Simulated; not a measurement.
## Run report: TaAl₃, geometry relaxation

- system: TaAl₃ (I4/mmm, 4 atoms in the cell)
- method: DFT, PBE, plane waves, PAW, no spin polarisation

The structure derives from an entry of the Crystallography Open Database. Figures and captions count atoms from 1; the log counts them from 0 in places.

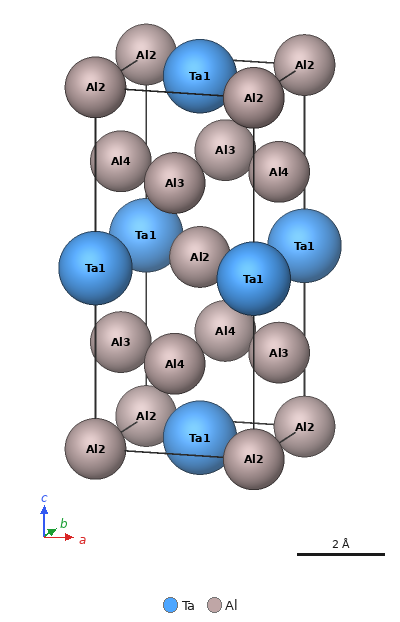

Fig. 1: The structure as given in the input (spheres-only view of the cell 2 times as large as that of the calculation, set on its symmetry axes, seen slightly off an axis; atoms are numbered from 1 in the order of the input).

**Input**
```yaml
crystal:
  lattice:
    - [-1.9205995331, 1.9205995331, 4.2700989619]
    - [1.9205995331, -1.9205995331, 4.2700989619]
    - [1.9205995331, 1.9205995331, -4.2700989619]
  atoms:
    - { symbol: Ta, position: [0.5, 0.5, 0.0] }
    - { symbol: Al, position: [0.0, 0.0, 0.0] }
    - { symbol: Al, position: [0.75, 0.25, 0.5] }
    - { symbol: Al, position: [0.25, 0.75, 0.5] }
basis:
  ecutwfc: 420
kpoints:
  mp_grid: { grid: [16, 16, 16] }
hamiltonian:
  xc: pbe
scf:
  occupations: { method: gaussian, width: 0.1 }
  convergence: { dr2_threshold: 1.0e-08 }
output:
  forces: true
  eigenvalues: true
  stress: true
relax:
  adjacent_minimum: "off"
  f_tol: 0.005
  max_steps: 80
  cell: { stress_tol: 0.05 }
```

Launch command:
```bash
dft run input.yaml --threads 2 --pin off --max-ram 5632MiB --backend cpu --events-out ev --progress --plain --runs-dir out
```

**The program's output**
```
Warning: relax.cell: scf.convergence.dr2_threshold = 1e-8 eV is looser than the 4e-10 eV advised for a relaxation that steers and ends on the stress (1e-10 eV for each atom of the cell: 4). What an SCF threshold leaves in a stress goes as its square root, and in the free energy as the threshold itself, and one threshold admits the most on a small cell: of the crystals measured, under no hybrid functional and no lock of the moments, on runs that ended without the residual-converged pass, on stresses that held no estimate of that error, the worst erred by over 100 MPa in a component at 1e-7 eV an atom and by under 5 at 1e-10. Set scf.convergence.dr2_threshold to 4e-10 eV or tighter. The threshold is an SCF's pass mark: one that does not reach it within its budget of iterations ends unconverged, or closes short of it on a stop that the run arms, and scf.convergence.dr2_threshold's page says what that costs each kind of run
Engine: dft, x86_64-unknown-linux-gnu
Pseudopotentials: kind: paw
Pseudopotential: Ta, paw, valence charge 13, recommended cutoff 420 eV (normal), Ta.paw
Pseudopotential: Al, paw, valence charge 3, recommended cutoff 420 eV (normal), Al.paw
Functional definition: PBE
  parameter kappa = 0.804
  parameter beta = 0.06672455060314922
  exchange = pbe_x(kappa = kappa, mu = beta*pi^2/3)
  correlation = pbe_c(beta = beta)
Crystal: 4 atoms, lattice volume = 63.005 Å³
Basis set: ecut = 420 eV, 1219 PW (Γ), exchange–correlation on 72×72×72 points (8 copies of the dense FFT grid, shifted against one another)
Bands: 15, of which v1, the nominal top of the filled ones, is band 11 counted from 1 (10 counted from 0)
Symmetry: 16 space group operations
Space group: I4/mmm (ITA 139), of the structure as read, at distance tolerance 4.0e-5 Å
k-points: 349 of 4096
Non-local potential: Ta, projectors of the file, l = 0: 3, l = 1: 2, l = 2: 2, l = 3: 1
Non-local potential: Al, projectors of the file, l = 0: 2, l = 1: 2, l = 2: 1
PAW form: soft (Blöchl's): semilocal exchange-correlation on the pseudo side does not see the compensation charge
PAW one-centre angular grid: Ta, 590 points (default); XC on 64 Gauss nodes
PAW one-centre angular grid: Al, 110 points (default); XC on 64 Gauss nodes
Initial density: superposition of atomic densities (neutral atoms: chi_scale 0, normalization atom), corrected by the library's trained network
Initial wavefunctions: pseudopotential atomic-orbital guess
Functional: x = pbe(κ = 0.804, μ = 0.2195149727645171), c = pbe(β = 0.06672455060314922)
SCF iter   1: F=—  HF=-11546.017241 eV  |F-HF|=—  |Δ(HF+E_count)|=         —  Δρ=2.02e-3  dr2=2.41e-3  ethr=1.77e-3  ⟨swp⟩=5.6  Hψ=31145  notcnv=0
preconditioner: auto → Kerker (q_TF=auto, 2.289 Å⁻¹)  [metal: Δε(μ)=0.019 eV  Ē_g=6.106 eV  σ=0.100 eV  W_gap=0.11  n_scr=10 (ndim 8)  ℏωp=17.5 eV  f_vac=0.000  D(μ)=0.69/eV (n_scr^D=0)]
SCF iter   2: F=—  HF=-11546.017260 eV  |F-HF|=—  |Δ(HF+E_count)|=   1.84e-5  Δρ=9.95e-4  dr2=3.40e-4  ethr=1.10e-5  ⟨swp⟩=1.4  Hψ=8874  notcnv=0
SCF iter   3: F=—  HF=-11546.017390 eV  |F-HF|=—  |Δ(HF+E_count)|=   1.30e-4  Δρ=2.91e-4  dr2=3.77e-5  ethr=1.55e-6  ⟨swp⟩=1.9  Hψ=7069  notcnv=0
SCF iter   4: F=—  HF=-11546.017409 eV  |F-HF|=—  |Δ(HF+E_count)|=   1.90e-5  Δρ=3.46e-5  dr2=6.54e-7  ethr=1.71e-7  ⟨swp⟩=2.4  Hψ=7390  notcnv=0
SCF iter   5: F=—  HF=-11546.017410 eV  |F-HF|=—  |Δ(HF+E_count)|=   6.96e-7  Δρ=4.63e-6  dr2=1.35e-8  ethr=2.97e-9  ⟨swp⟩=2.0  Hψ=7402  notcnv=0
SCF iter   6: F=-11546.017410 eV  HF=-11546.017410 eV  |F-HF|=4.37e-11  |Δ(HF+E_count)|=  3.51e-10  Δρ=7.43e-7  dr2=3.02e-10  ethr=4.55e-11  ⟨swp⟩=4.3  Hψ=18393  notcnv=0
SCF 1 converged in 6 iterations: F = -11546.017410 eV  dr2 = 3.02e-10
  greatest PAW one-centre occupation: 1.000 electrons in one spin orbital (limit 2), on the Ta atom at site 0 (counted from 0), in its partial waves of l = 0
relax step   1: F+E_penalty+E_count = -11546.01740959 eV  Δ(F+E_penalty+E_count) = +0.000e0 eV  max|allowed force component| = 2.429e-17 eV/Å  Δτ_max = 0.0000 Å  P = +1.646 GPa  Ω = 63.005 Å³  (6 SCF iters, accepted)
Crystal: 4 atoms, lattice volume = 64.342 Å³
Basis set: ecut = 420 eV, 1299 PW (Γ), exchange–correlation on 72×72×72 points (8 copies of the dense FFT grid, shifted against one another)
Initial density: handed on by an earlier stage of this run
Initial wavefunctions: those handed on with the density
iter 1 solved again at ethr=5.87e-6 eV; its pass at ethr=3.10e-3 eV (dr2=1.29e-3 eV) is discarded
SCF iter   1: F=—  HF=-11546.019056 eV  |F-HF|=—  |Δ(HF+E_count)|=         —  Δρ=8.96e-4  dr2=1.20e-3  ethr=5.87e-6  ⟨swp⟩=1.1  Hψ=33566  notcnv=0
preconditioner: auto → Kerker (q_TF=auto, 2.281 Å⁻¹)  [metal: Δε(μ)=0.001 eV  Ē_g=6.014 eV  σ=0.100 eV  W_gap=0.01  n_scr=10 (ndim 8)  ℏωp=17.3 eV  f_vac=0.000  D(μ)=0.75/eV (n_scr^D=0)]
SCF iter   2: F=—  HF=-11546.018743 eV  |F-HF|=—  |Δ(HF+E_count)|=   3.13e-4  Δρ=4.39e-4  dr2=2.17e-4  ethr=5.44e-6  ⟨swp⟩=2.0  Hψ=6241  notcnv=0
SCF iter   3: F=—  HF=-11546.018639 eV  |F-HF|=—  |Δ(HF+E_count)|=   1.04e-4  Δρ=1.39e-4  dr2=1.74e-5  ethr=9.87e-7  ⟨swp⟩=2.3  Hψ=7327  notcnv=0
SCF iter   4: F=—  HF=-11546.018649 eV  |F-HF|=—  |Δ(HF+E_count)|=   9.63e-6  Δρ=3.28e-5  dr2=7.78e-7  ethr=7.91e-8  ⟨swp⟩=2.3  Hψ=7354  notcnv=0
SCF iter   5: F=—  HF=-11546.018648 eV  |F-HF|=—  |Δ(HF+E_count)|=   7.24e-7  Δρ=1.94e-6  dr2=1.51e-9  ethr=4.55e-11  ⟨swp⟩=3.6  Hψ=22504  notcnv=0
SCF iter   6: F=-11546.018648 eV  HF=-11546.018648 eV  |F-HF|=1.82e-11  |Δ(HF+E_count)|=  1.49e-10  Δρ=3.63e-7  dr2=7.83e-11  ethr=6.84e-12  ⟨swp⟩=2.0  Hψ=16041  notcnv=0
the search or the solves at the SCF's close seem to have found levels that the self-consistency loop had missed (the run counts 1). By its estimate they hold under 1e-12 electrons; where the run keeps them, the occupations were computed again with them
SCF 2 converged in 6 iterations: F = -11546.018648 eV  dr2 = 7.83e-11
  greatest PAW one-centre occupation: 0.999 electrons in one spin orbital (limit 2), on the Ta atom at site 0 (counted from 0), in its partial waves of l = 0
relax step   2: F+E_penalty+E_count = -11546.01864816 eV  Δ(F+E_penalty+E_count) = -1.239e-3 eV  max|allowed force component| = 1.301e-17 eV/Å  Δτ_max = 0.0000 Å  P = -1.159 GPa  Ω = 64.342 Å³  energy of the carried Pulay correction = -5.722e-4 eV  (6 SCF iters, accepted)
Crystal: 4 atoms, lattice volume = 63.780 Å³
Basis set: ecut = 420 eV, 1291 PW (Γ), exchange–correlation on 72×72×72 points (8 copies of the dense FFT grid, shifted against one another)
iter 1 solved again at ethr=7.09e-7 eV; its pass at ethr=3.10e-3 eV (dr2=1.56e-4 eV) is discarded
SCF iter   1: F=—  HF=-11546.021094 eV  |F-HF|=—  |Δ(HF+E_count)|=         —  Δρ=3.83e-4  dr2=1.84e-4  ethr=7.09e-7  ⟨swp⟩=2.0  Hψ=33000  notcnv=0
preconditioner: auto → Kerker (q_TF=auto, 2.285 Å⁻¹)  [metal: Δε(μ)=0.017 eV  Ē_g=6.049 eV  σ=0.100 eV  W_gap=0.10  n_scr=10 (ndim 8)  ℏωp=17.4 eV  f_vac=0.000  D(μ)=0.71/eV (n_scr^D=0)]
SCF iter   2: F=—  HF=-11546.021042 eV  |F-HF|=—  |Δ(HF+E_count)|=   5.24e-5  Δρ=1.99e-4  dr2=3.92e-5  ethr=7.09e-7  ⟨swp⟩=2.1  Hψ=6226  notcnv=0
SCF iter   3: F=—  HF=-11546.021038 eV  |F-HF|=—  |Δ(HF+E_count)|=   3.79e-6  Δρ=5.55e-5  dr2=2.74e-6  ethr=1.78e-7  ⟨swp⟩=2.4  Hψ=7353  notcnv=0
SCF iter   4: F=—  HF=-11546.021037 eV  |F-HF|=—  |Δ(HF+E_count)|=   9.03e-7  Δρ=1.33e-5  dr2=1.33e-7  ethr=1.25e-8  ⟨swp⟩=2.3  Hψ=7367  notcnv=0
SCF iter   5: F=-11546.021037 eV  HF=-11546.021037 eV  |F-HF|=1.44e-10  |Δ(HF+E_count)|=   4.83e-8  Δρ=1.00e-6  dr2=4.80e-10  ethr=4.55e-11  ⟨swp⟩=3.3  Hψ=21553  notcnv=0
SCF 3 converged in 5 iterations: F = -11546.021037 eV  dr2 = 4.80e-10
relax step   3: F+E_penalty+E_count = -11546.02103695 eV  Δ(F+E_penalty+E_count) = -2.389e-3 eV  max|allowed force component| = 1.908e-17 eV/Å  Δτ_max = 0.0000 Å  P = -0.021 GPa  Ω = 63.780 Å³  energy of the carried Pulay correction = -3.318e-4 eV  (5 SCF iters, accepted)
Initial wavefunctions: pseudopotential atomic-orbital guess (no wavefunctions were taken with the density)
iter 1 solved again at ethr=3.16e-8 eV; its pass at ethr=3.10e-3 eV (dr2=6.96e-6 eV) is discarded
SCF iter   1: F=—  HF=-11546.021365 eV  |F-HF|=—  |Δ(HF+E_count)|=         —  Δρ=1.02e-4  dr2=1.51e-7  ethr=3.16e-8  ⟨swp⟩=3.0  Hψ=46083  notcnv=0
preconditioner: auto → Kerker (q_TF=auto, 2.285 Å⁻¹)  [metal: Δε(μ)=0.017 eV  Ē_g=6.050 eV  σ=0.100 eV  W_gap=0.10  n_scr=10 (ndim 8)  ℏωp=17.4 eV  f_vac=0.000  D(μ)=0.72/eV (n_scr^D=0)]
SCF iter   2: F=—  HF=-11546.021390 eV  |F-HF|=—  |Δ(HF+E_count)|=   2.42e-5  Δρ=5.14e-5  dr2=3.85e-8  ethr=6.85e-10  ⟨swp⟩=1.5  Hψ=5825  notcnv=0
SCF iter   3: F=-11546.021393 eV  HF=-11546.021393 eV  |F-HF|=7.64e-11  |Δ(HF+E_count)|=   3.12e-6  Δρ=4.41e-7  dr2=7.56e-11  ethr=4.55e-11  ⟨swp⟩=5.3  Hψ=22160  notcnv=0
SCF 4 converged in 3 iterations: F = -11546.021393 eV  dr2 = 7.56e-11
relax step   4: F+E_penalty+E_count = -11546.02139276 eV  Δ(F+E_penalty+E_count) = -3.558e-4 eV  max|allowed force component| = 2.342e-17 eV/Å  Δτ_max = 0.0000 Å  P = -0.012 GPa  Ω = 63.780 Å³  stress off target by 4.06e-2 GPa  SCF on the basis re-selected at this cell (its energy is not comparable with the rows above)  (3 SCF iters)
```

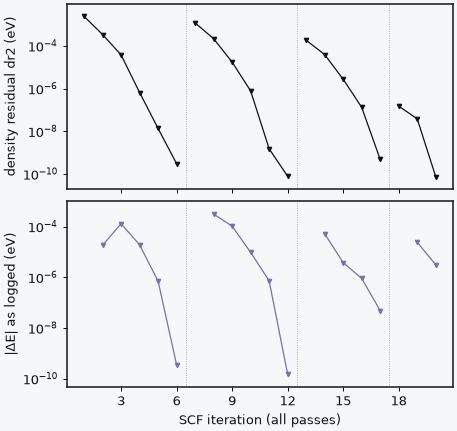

Fig. 2: Convergence of the self-consistent field: density residual dr2 and size of the energy change against the SCF iteration. The dotted lines part the SCF passes of the relaxation: geometry steps, rejected trials and re-solves on a re-selected basis. The passes take 6, 6, 5 and 3 iterations.

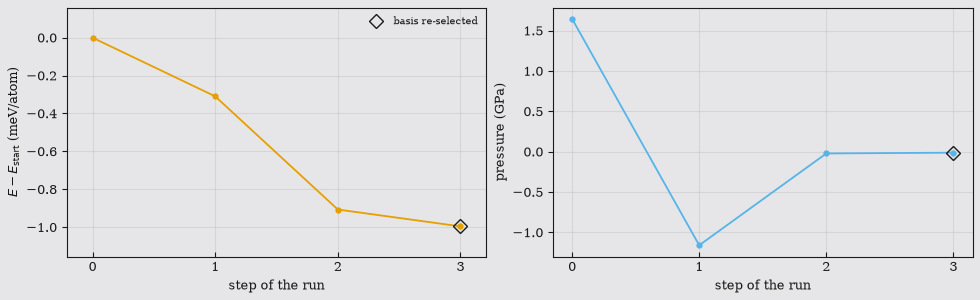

Fig. 3: Progress of the relaxation, step by step (the first geometry is step 0 here and step 1 in the log). After 2 geometry steps the energy has fallen by 0.9 meV per atom. All forces vanish by symmetry, so only the cell relaxes. Pressure: 1.65 GPa at the start and −0.01 GPa at the end. The atoms keep their places relative to the cell (all moves are under 0.005 Å). Cell: a = b 3.841 → 3.859 Å (+0.5 %), c 8.540 → 8.565 Å (+0.3 %). Volume +1.2 %. Distances before and after: Ta1–Al2 2.716 → 2.729 Å, Al3–Al4 2.716 → 2.729 Å, Ta1–Al3 2.872 → 2.882 Å, Al2–Al3 2.872 → 2.882 Å. The space group stays I4/mmm (No. 139). A last SCF at the same geometry on a re-selected plane-wave basis shifts the energy by −0.1 meV per atom. (Atoms are counted from 1 in the order of the input.)

```
basis re-selected at this cell: Δ(F+E_penalty+E_count) = -3.558e-4 eV, ΔP = +0.010 GPa vs the last step (what re-selecting the basis moved, of the pressure what is left beyond the Pulay correction that the steps carried, after the strain that the cell walked since its last selection, with what the two solves' SCF thresholds leave and, on support functions, any second-order correction that the steps lacked; it is no measure of the basis error at this ecutwfc). This SCF's stress stands 4.06e-2 GPa from its target on what of the cell is left free (relax.cell.stress_tol is 5.00e-2 GPa) and its largest allowed force component is 2.34e-17 eV/Å (relax.f_tol is 5.00e-3 eV/Å): within both
SCF converged after 3 iterations
Free energy (F): -11546.021393 eV
Harris-Foulkes:  -11546.021393 eV  (|F-HF|=7.64e-11)
Internal energy: -11546.017810 eV  (E = F + TS)
E sigma→0 (E₀):  -11546.019601 eV
Entropy (-TS):   -0.003583 eV (-0.896 meV/atom)
Fermi energy:    11.648651 eV
--- Per-component energies (eV) ---
  E_band       = -140.265654
  E_kinetic    = 438.163373
  E_local      = -966.312963  (includes V_loc(G=0)·N_el)
  E_nonlocal   = 46.199247
  E_hartree    = 379.928325
  E_xc         = -339.256566
  E_vxc        = -293.031868  (∫ρ·V_xc dr)
  E_paw        = -9799.617830  (= ΣΔE_a)
  E_vpaw       = -125.140076  (= ΣTr[D̂ρ^β])
  E_aug_tail   = 0.000149  (compensation charges beyond the density's cutoff)
  E_ewald      = -1305.121543
  E_smearing   = -0.003583  (= −TS)
  E_closure    = 0.000000  (closes the sum)
  Σ components = -11546.021393   (vs F -11546.021393, Δ=0.00e0)
--- Forces (eV/Å), atoms counted from 1 ---
  atom   1  Ta     0.00000000    -0.00000000     0.00000000
  atom   2  Al    -0.00000000     0.00000000     0.00000000
  atom   3  Al    -0.00000000    -0.00000000    -0.00000000
  atom   4  Al     0.00000000     0.00000000     0.00000000
  max |Σ_I F_I| component: 1.73e-17 eV/Å
--- Stress (GPa, compression-positive) ---
       -0.038037       0.000000       0.000000
        0.000000      -0.038037       0.000000
        0.000000       0.000000       0.040620
  P = ⅓ Tr σ = -0.0118 GPa (-0.118 kbar)
--- Band table (eV; the first three rows and the last of 349) ---
  k-point 0: bands = ["-56.0280", "-22.6446", "-22.6446", "-22.4624", "0.7869", "7.6600", "8.6681", "8.8296", "9.4236", "9.4236", "11.7969", "12.8936", "12.8936", "13.2850", "13.5965"]
  k-point 1: bands = ["-56.0279", "-22.6464", "-22.6461", "-22.4622", "0.8749", "7.7410", "8.4617", "8.7970", "9.1707", "9.6420", "11.2752", "13.0074", "13.0682", "13.5115", "13.6383"]
  k-point 2: bands = ["-56.0278", "-22.6513", "-22.6503", "-22.4615", "1.1363", "7.9751", "8.1332", "8.6068", "8.7188", "9.9682", "10.3110", "13.2266", "13.3022", "13.3827", "14.4671"]
  k-point 348: bands = ["-56.0279", "-22.6450", "-22.6450", "-22.4673", "2.8687", "3.0222", "8.2532", "10.2561", "10.2561", "10.3688", "11.6151", "11.6151", "11.9952", "14.5325", "16.8413"]
--- Relaxed structure (3 steps of the walk, 3 accepted, 1 SCFs on fresh bases) ---
  F+E_penalty+E_count = -11546.02139276 eV   max|allowed force component| = 2.342e-17 eV/Å   (the final SCF, on the basis selected at the relaxed cell)
  cell:  # Å, volume = 63.7797 Å³
    - [-1.929586324226196, 1.929586324226196, 4.28246525738912]
    - [1.929586324226196, -1.929586324226196, 4.28246525738912]
    - [1.929586324226196, 1.929586324226196, -4.28246525738912]
  atoms:
    - { symbol: Ta, position: [0.5, 0.5, -2.5749272283786203e-35] }
    - { symbol: Al, position: [-2.1689936883645926e-34, -2.37268243930489e-34, -1.7235202002640544e-35] }
    - { symbol: Al, position: [0.75, 0.24999999999999997, 0.49999999999999994] }
    - { symbol: Al, position: [0.24999999999999997, 0.75, 0.49999999999999994] }
```

**Trajectory as extended XYZ (Å, eV, eV/Å), 4 frames, from step=1 to step=4**
```
4
Lattice="-1.9206 1.9206 4.2701 1.9206 -1.9206 4.2701 1.9206 1.9206 -4.2701" Properties=species:S:1:pos:R:3:forces:R:3 step=1 energy=-11546.01741 pressure_GPa=1.65
Ta    0.0000    0.0000    4.2701    0.0000   0.0000   0.0000
Al    0.0000    0.0000    0.0000    0.0000   0.0000   0.0000
Al    0.0000    1.9206    2.1350    0.0000   0.0000   0.0000
Al    1.9206    0.0000    2.1350    0.0000   0.0000   0.0000
4
Lattice="-1.9340 1.9340 4.3007 1.9340 -1.9340 4.3007 1.9340 1.9340 -4.3007" Properties=species:S:1:pos:R:3:forces:R:3 step=2 energy=-11546.01865 pressure_GPa=-1.16
Ta    0.0000    0.0000    4.3007    0.0000   0.0000   0.0000
Al    0.0000    0.0000    0.0000    0.0000   0.0000   0.0000
Al    0.0000    1.9340    2.1503    0.0000   0.0000   0.0000
Al    1.9340    0.0000    2.1503    0.0000   0.0000   0.0000
4
Lattice="-1.9296 1.9296 4.2825 1.9296 -1.9296 4.2825 1.9296 1.9296 -4.2825" Properties=species:S:1:pos:R:3:forces:R:3 step=3 energy=-11546.02104 pressure_GPa=-0.02
Ta    0.0000    0.0000    4.2825    0.0000   0.0000   0.0000
Al    0.0000    0.0000    0.0000    0.0000   0.0000   0.0000
Al    0.0000    1.9296    2.1412    0.0000   0.0000   0.0000
Al    1.9296    0.0000    2.1412    0.0000   0.0000   0.0000
4
Lattice="-1.9296 1.9296 4.2825 1.9296 -1.9296 4.2825 1.9296 1.9296 -4.2825" Properties=species:S:1:pos:R:3:forces:R:3 step=4 energy=-11546.02139 pressure_GPa=-0.01
Ta    0.0000    0.0000    4.2825    0.0000   0.0000   0.0000
Al    0.0000    0.0000    0.0000    0.0000   0.0000   0.0000
Al    0.0000    1.9296    2.1412    0.0000   0.0000   0.0000
Al    1.9296    0.0000    2.1412    0.0000   0.0000   0.0000
```

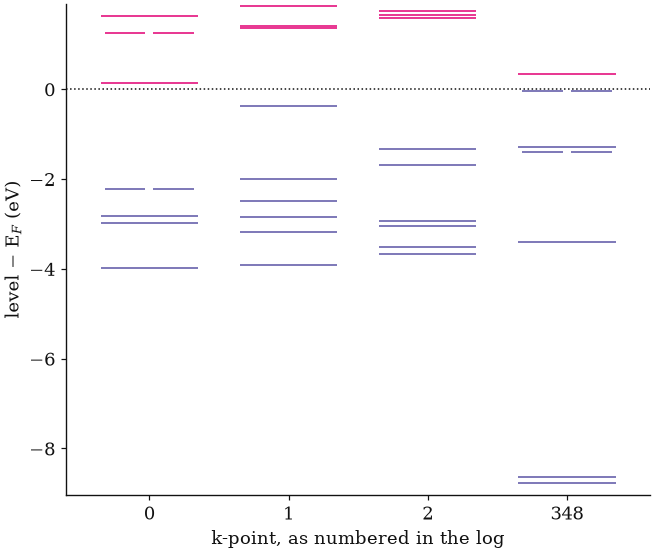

Fig. 4: Kohn–Sham levels near the Fermi level (dotted) at the few k-points that the log prints; levels within 0.02 eV of each other stand side by side. The system is metallic on the full mesh.

**Key numbers**

| quantity | value |
| --- | --- |
| outcome | converged |
| space group (tolerance 0.01 Å) | I4/mmm (139) |
| electrons treated | 22 |
| free energy | −11546.0214 eV |
| Fermi energy | 11.649 eV |
| gap on the k-point mesh | none (metallic) |
| pressure | −0.01 GPa |
| final volume | 63.78 Å³ |
| largest force (length of the vector) at the end | under 0.001 eV/Å |
| final cell | a = 5.078 Å, b = 5.078 Å, c = 5.078 Å, α = 135.33°, β = 135.33°, γ = 65.01° |
| hardware | 2 threads of Intel Xeon @ 2.90GHz (Ice Lake), 16 GiB of memory available, shared host |
| wall time | 27 s (CPU time 54 s) |
| peak memory | 0.68 GiB |

**Remarks**

Settings chosen away from the usual ones: scf.convergence.dr2_threshold set to 1e-08. Warnings of the run: the SCF threshold is looser than advised for the printed stress. Spin–orbit coupling is left out, which matters for Ta.
